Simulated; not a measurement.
# The substitutional impurity F_O in ZnO (P6_3mc) at charge −1, part 2 of 2

Aim: the structure, spin and electronic states of F_O in ZnO (P6_3mc) with charge −1. The model is a cell of 72 host atoms with 1 O taken out and 1 F put in.

Plane-wave PAW DFT, r2SCAN; relaxation and single points of a defect supercell at fixed charge in a uniform background.

So far: The structure; Relaxation, r2SCAN.

## 2. Relaxation, r2SCAN (continued)

Level of this step: plane-wave PAW DFT, r2SCAN; relaxation of all atoms of a defect supercell at fixed charge in a uniform background; PAW set soft_1.

The steps of the relaxation:

```tsv
step	energy less that of the first step (eV)	largest force component (eV/Å)
1	0.0000	1.8391
2	-0.8742	1.1057
3	-1.5569	0.0963
4	-1.5532	0.1394
5	-1.5662	0.0209
6	-1.5667	0.0076
```

Relaxation step 4 was tried and not accepted.

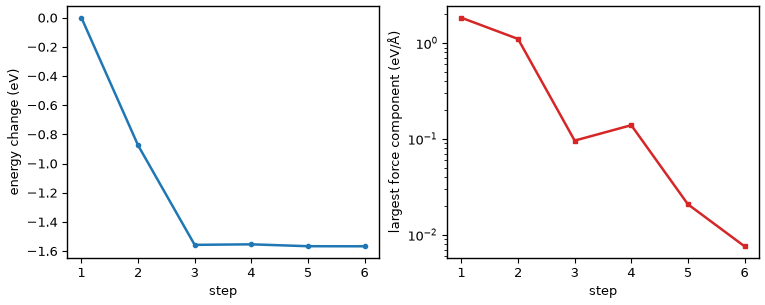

Energy and largest force along the relaxation.

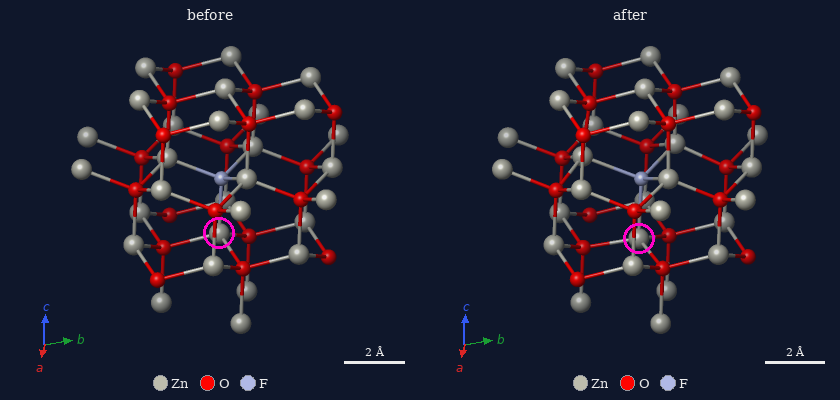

Before and after: the atoms that start within 5 Å of the centre. Zn33, which moves most, is ringed if it is among them.

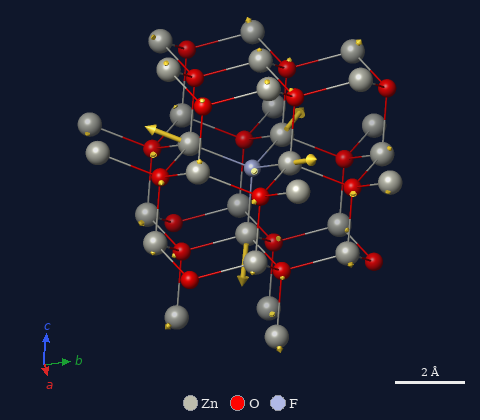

Displacements in the relaxation from the typed sites near the centre, exaggerated, the mean shift taken out; the longest in the cell stands for 0.19 Å.

The atoms that moved most (Å, from the sites as typed, ahead of the random displacement, the mean shift of all atoms taken out):

```tsv
atom	dx	dy	dz	length
Zn33	0.001	-0.005	-0.194	0.194
Zn38	-0.138	0.081	0.066	0.174
Zn30	-0.003	-0.160	0.053	0.169
Zn62	0.134	0.079	0.054	0.165
Zn26	-0.003	-0.020	-0.025	0.032
Zn58	0.012	0.008	-0.026	0.030
Zn45	0.008	0.012	0.024	0.028
Zn13	-0.005	-0.010	0.024	0.026
```

The largest force component ends at 0.0076 eV/Å, within the tolerance of 0.02 eV/Å. The energy fell by 1.57 eV, counted from the randomly displaced start.

Neighbours of F35 at the end:

```tsv
atom	distance (Å)
Zn38	2.129
Zn30	2.150
Zn62	2.151
Zn33	2.159
O36	3.190
O28	3.216
O60	3.216
O11	3.223
O40	3.224
O43	3.226
O32	3.229
O64	3.229
O3	3.235
O67	3.235
O27	3.258
Zn37	3.261
```

## 3. Levels and charges at this geometry

Defect states can disperse in a cell of this size, so the energy is taken again at a 2×2×2 shifted mesh, on the relaxed structure. This run also reports how far each state near the gap is spread, and the spin density at the nuclei.

The sampling is now a 2×2×2 shifted mesh.

qm1_M2.point/input.yaml reads:

```yaml
crystal:
  checkpoint: "../qm1_M2.relax.run"
  host: checkpoint
total_charge: -1
basis:
  ecutwfc: 500
  xc_grid: 2
hamiltonian:
  xc: r2scan
  pseudopotentials: { kind: paw, paw: { folder: soft_1 } }
kpoints:
  mp_grid: { grid: [2, 2, 2], shift: [0.5, 0.5, 0.5] }
magnetization:
  spin_polarized: true
  initial_magnetization: 2
  spin_locking: { lock_magnetization: hard }
scf:
  occupations: { method: fermi_dirac, width: 0.01 }
  max_iter: 60
output:
  forces: true
  eigenvalues: true
  charged_corrections:
    epsilon: [5.3, 5.3, 5.34]
    static_epsilon: [10.07, 10.07, 10.93]
    defect_position: [0.555556, 0.444444, 0.439946]
  eigenstates: { localisation: true }
  populations: true
  efg: {}
checkpoint:
  read: "../qm1_M2.relax.run"
  write: "../qm1_M2.point.run"
  compress: false
  write_wavefunctions: false
  write_every: 100000
```

Command:

```sh
> dft run input.yaml --threads 4 --pin off --max-ram 15073MiB --backend cpu --events-out ev --progress --plain --runs-dir out
```

Numbers of over 12 decimals in the logs are rounded to 6 here.

Output:

```text
[...]
crystal.checkpoint: the structure is that of <dir>, a `relax` run, at its step 6: its result, under r2scan at a charge of -1 e; 72 atoms read, 0 with a starting moment; crystal.structure_sha256 for this input is
[...]
Crystal: 72 atoms, lattice volume = 850.248 Å³
Basis set: ecut = 500 eV, 21561 PW (Γ), exchange–correlation on 144×144×160 points (8 copies of the dense FFT grid, shifted against one another)
Bands: 398, of which v1, the nominal top of the filled ones, is band 325 counted from 1 (324 counted from 0)
Symmetry: 1 space group operations
[...]
k-points: 4 of 8 (time reversal used)
[...]
Stability of the state it starts from, as read at its close in the collinear treatment: not read, because the mixer in use, unlike msr1, does not test its closes by its own steps (another_mixer); its run was given moments
Starting moments: Σ|m| = 2 μB on 72 of 72 sites; this step starts from the density that it was given
[...]
SCF iter  12: F=-140447.968108 eV  HF=-140447.968108 eV  |F-HF|=5.97e-9  |Δ(HF+E_count)|=   9.90e-9  Δρ=7.43e-7 (↑7.43e-7 ↓7.14e-7)  dr2=1.30e-8  dr2_τ=7.04e-11  dr2_m=1.23e-10  M=2.000 μB ∫|m|=2.058 μB  ethr=5.75e-12  ⟨swp⟩=3.4  Hψ=8213  notcnv=0
SCF 1 converged in 12 iterations: F = -140447.968108 eV  dr2 = 1.30e-8
[...]
this state was not tested for a lower state beside it, because the mixer in use, unlike msr1, does not test its closes by its own steps (another_mixer; see scf.mixing.algorithm and scf.lower_state_search)
SCF converged after 12 iterations
Magnetization: 2.0000 μB (326.0000 up, 324.0000 down)
Absolute magnetization: 2.0898 μB (∫|ρ↑−ρ↓|, with the PAW one-centre terms)
[...]
Per-site moments (μB) at R_I (Å): [(0.00401809, 0.810462), (0.00307099, 0.810771), (0.025644, 0.796885), [... 69 left out ...]
Free energy (F): -140447.968108 eV
[...]
Internal energy: -140447.968089 eV  (E = F + TS)
E sigma→0 (E₀):  -140447.968098 eV
Entropy (-TS):   -0.000019 eV (-0.000 meV/atom)
Fermi energy:    9.531286 (↑ 10.265035, ↓ 7.874453) eV
[...]
--- Forces (eV/Å), atoms counted from 1 ---
  atom   1  Zn    -0.03179921     0.01903934    -0.04040943
  atom   2  Zn    -0.03271553     0.02728459    -0.00249677
  [... 27 atoms left out ...]
  atom  30  Zn     0.03507713    -0.03317633     0.01961653
  [... 1 atom left out ...]
  atom  32  O     -0.01454697    -0.00417549    -0.06873945
  atom  33  Zn    -0.02736114     0.02730115    -0.06685578
  [... 1 atom left out ...]
  atom  35  F      0.02630611    -0.01239475     0.02248022
  atom  36  O      0.05991269    -0.04132334     0.03277331
  [... 1 atom left out ...]
  atom  38  Zn    -0.05114059     0.02972236     0.00948251
  [... 1 atom left out ...]
  atom  40  O      0.06277335    -0.03210261    -0.03431607
  [... 19 atoms left out ...]
  atom  60  O     -0.01244575     0.01221396     0.04250822
  [... 1 atom left out ...]
  atom  62  Zn     0.05146353    -0.01379240     0.00724796
  [... 1 atom left out ...]
  atom  64  O      0.00397970     0.02499585    -0.06449361
  [... 8 atoms left out ...]
  max |Σ_I F_I| component: 1.17e-2 eV/Å
--- PAW observables at the nuclei: V_zz in 10²¹ V/m², potentials from the cell's mean, atoms counted from 1 ---
  [... 58 lines on atoms farther from the defect left out ...]
  atom  30  Zn V_zz =   +10.503831   η = 0.0696   by run symmetry: allowed
            electrostatic potential = -3945.304855 V   contact ρ = 169869.850141 e/Å³   contact ρ_s (e/Å³): all electrons +2.772773, valence +2.784821
  [... 2 lines on atoms farther from the defect left out ...]
  atom  32  O  V_zz =    +0.589479   η = 0.6854   by run symmetry: allowed
[...]
atom  33  Zn V_zz =   +11.150232   η = 0.0222   by run symmetry: allowed
[...]
atom  35  F  V_zz =    +0.499892   η = 0.4591   by run symmetry: allowed
[...]
atom  36  O  V_zz =    +0.708492   η = 0.2868   by run symmetry: allowed
[...]
atom  38  Zn V_zz =   +10.353180   η = 0.0521   by run symmetry: allowed
[...]
atom  40  O  V_zz =    +0.685884   η = 0.2998   by run symmetry: allowed
[...]
atom  60  O  V_zz =    +0.798685   η = 0.4195   by run symmetry: allowed
[...]
atom  62  Zn V_zz =   +10.485336   η = 0.0610   by run symmetry: allowed
[...]
atom  64  O  V_zz =    +0.590420   η = 0.7277   by run symmetry: allowed
[...]
F Makov-Payne    = n/a  (the rows are of the electrons' constant alone; dft place-levels tells what screens the charge)
[...]
--- Band table (eV; the first three rows and the last of 8) ---
[...]
[... further k-points left out ...]
--- Löwdin populations: 72 sites ---
  site symbol       q [e]    m [muB]
     0     Zn     10.5553     0.0385
     1     Zn     10.5440     0.0259
  [... 27 atoms left out ...]
    29     Zn     10.5947     0.0716
  [... 1 atom left out ...]
    31      O      7.3236     0.0267
    32     Zn     10.5810     0.0587
  [... 1 atom left out ...]
    34      F      7.7520     0.0090
    35      O      7.3253     0.0229
  [... 1 atom left out ...]
    37     Zn     10.5678     0.0469
  [... 1 atom left out ...]
    39      O      7.3239     0.0234
  [... 19 atoms left out ...]
    59      O      7.3251     0.0249
  [... 1 atom left out ...]
    61     Zn     10.5951     0.0721
  [... 1 atom left out ...]
    63      O      7.3235     0.0267
  [... 8 atoms left out ...]
  spilling = 0.009216 (of n_electrons = 650.000000)
```

It took 8.3 min on 4 threads of Arm Neoverse V2, shared host; peak memory 8.3 GiB; 31 min of CPU time.

Under r2SCAN at a 2×2×2 shifted mesh the largest force component on this structure is 0.10 eV/Å.

From eigenstates.tsv, first k-point; energies on the run's zero. The participation number counts the atoms that a state is spread over, of 72; bands count from 0.

```tsv
spin	band	energy (eV)	occupation	participation	largest share on	share
down	318	6.457	1.00	50.2	O72	0.04
down	319	6.517	1.00	56.2	O47	0.03
down	320	6.527	1.00	50.4	O39	0.04
down	321	6.529	1.00	52.3	O47	0.04
down	322	6.666	1.00	56.7	O55	0.03
down	323	6.743	1.00	54.3	O23	0.03
down	324	9.473	0.00	70.0	F35	0.02
down	325	10.285	0.00	55.2	Zn62	0.04
down	326	10.416	0.00	59.0	Zn38	0.03
down	327	10.632	0.00	68.2	F35	0.02
down	328	11.208	0.00	55.5	O7	0.03
up	320	6.491	1.00	53.8	O44	0.04
up	321	6.495	1.00	53.4	O31	0.04
up	322	6.628	1.00	56.8	O55	0.03
up	323	6.708	1.00	54.1	O23	0.03
up	324	9.386	1.00	69.4	F35	0.02
up	325	10.179	1.00	54.3	Zn62	0.04
up	326	10.351	0.00	59.0	Zn38	0.03
up	327	10.546	0.00	67.5	Zn33	0.02
up	328	11.111	0.00	55.2	O7	0.03
up	329	11.296	0.00	57.8	O55	0.03
up	330	11.992	0.00	49.7	F35	0.06
```

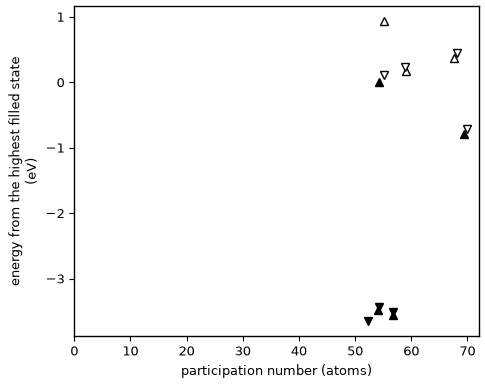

States next to the filling edge at the first k-point: energy against spread. Filled marks are occupied, open marks empty; triangles up and down are the spins.

Under r2SCAN at the first k-point of a 2×2×2 shifted mesh, the highest filled state is spin up, spread over 54 of 72 atoms, and the lowest empty one, 0.71 eV below it, is spin down, spread over 70 of 72 atoms.

Valence electrons by atom (Löwdin), nearest atoms first, with the excess over far atoms of the same element, which can also hold differences between inequivalent host sites (the log counts sites from 0):

```tsv
atom	distance from the centre (Å)	electrons	excess
F35	0.02	7.752	-
Zn62	2.13	10.595	0.048
Zn38	2.14	10.568	0.021
Zn30	2.15	10.595	0.048
Zn33	2.17	10.581	0.034
O36	3.21	7.325	-0.001
O64	3.21	7.323	-0.003
O60	3.22	7.325	-0.001
```

The atoms' spheres hold 0.90 of the 2 μB, none over 0.03 μB.

Isotropic hyperfine couplings from the contact spin densities (Fermi contact term with core polarisation, no dipolar part), the largest:

```tsv
atom	isotope	distance from the centre (Å)	contact spin density (e/Å³)	A (MHz)
F35	19F	0.02	1.37	428.3
Zn62	67Zn	2.13	2.80	58.0
Zn30	67Zn	2.15	2.77	57.6
O67	17O	3.23	1.18	-53.1
O3	17O	3.24	1.18	-53.0
O64	17O	3.21	1.16	-52.0
O32	17O	3.22	1.15	-51.4
O28	17O	3.22	1.04	-46.8
Zn33	67Zn	2.17	2.23	46.4
O60	17O	3.22	1.03	-46.3
```

From the caveats of place-levels on the r2SCAN run of this state at a 2×2×2 shifted mesh, each cut to its opening words:

- charge −1 (2 μB): it parts from the run at its places by a charge that spreads by about 3.3 Å along one vector (1.5 Å or more is wide), by its potential at epsilon [5.3, 5.3, [...]
- charge −1 (2 μB): its alignment with the host at atomic sites is doubtful: the mean over the far sites moves by -0.0779 eV from their farther parts to their nearer, more than [...]
- charge −1 (2 μB): its displacements don't fall off away from the defect: farther atoms stand 0.013 Å off the host's places
- charge −1 (2 μB): its moments are held at its close (magnetization.spin_locking), by a field of 0.648 eV a Bohr magneton, and its energy and levels are of the state that this [...]
- charge −1 (2 μB): flagged: stability check not made

## 4. What came out

```json
{
 "charge": "−1",
 "total moment": "2.00 μB, locked in the input",
 "energy over the lowest state of this charge, uncorrected": "1.05 eV",
 "energy gained in the first finished relaxation of this state as set up": "1.57 eV, from the randomly displaced start",
 "largest displacement from the ideal sites": "0.19 Å",
 "neighbours of F35": "Zn 2.13, Zn 2.15, Zn 2.15, Zn 2.16, O 3.19, O 3.22, O 3.22, O 3.22, O 3.22, O 3.23, O 3.23, O 3.23, O 3.23, O 3.23 Å",
 "move of F35 off its site": "0.02 Å",
 "highest filled state at the first k-point": "spin up, spread over 54 of 72 atoms",
 "lowest empty state at the first k-point": "0.71 eV below it, spin down, spread over 70 of 72 atoms"
}
```

In words: At charge −1 the cell relaxes by 1.57 eV from its start (a figure that depends in part on that start) in its first finished relaxation; after the last one (r2SCAN) atoms stand up to 0.19 Å from the ideal sites; at the first k-point the highest filled state is spread over 54 of 72 atoms and the lowest empty one lies 0.71 eV below it. place-levels (r2SCAN) holds charge −1 at 0 μB (lowest) and 2 μB (1.05 eV over the lowest), and puts (0/−1) at 1.26 eV (with band filling) above the valence top, with a gap of 1.23 eV. Another run of this charge, with another spin or start, lies 1.05 eV lower under r2SCAN at a 2×2×2 shifted mesh, so this is not the ground state. The energy fell by 1.567 eV from the randomly displaced start; against the sites as typed, Zn33 ends farthest off, by 0.19 Å, once the mean shift is taken out. Under r2SCAN the spin or a carrier reads as spread out; as far as it is, those hyperfine couplings shrink as the cell grows and aren't those of a centre alone. Limits: r2SCAN makes the gap too small and tends to spread out bound carriers.

[Logs are printed without paths, hosts, clocks, repeated set-up lines and the standing remarks that a program may print on its own settings, such as how far it seeks lower states.]

[Hosts, paths, dates, database ids (printed as entryN), source tags and the programs' standing remarks are cut or masked in the printed files.]

[A defect's name tells the site on which it was built; relaxed atoms can leave that site.]

[For some hosts the program warned that the k-mesh of the response run may be too coarse for force constants and the static dielectric constant; such warnings are not shown here.]
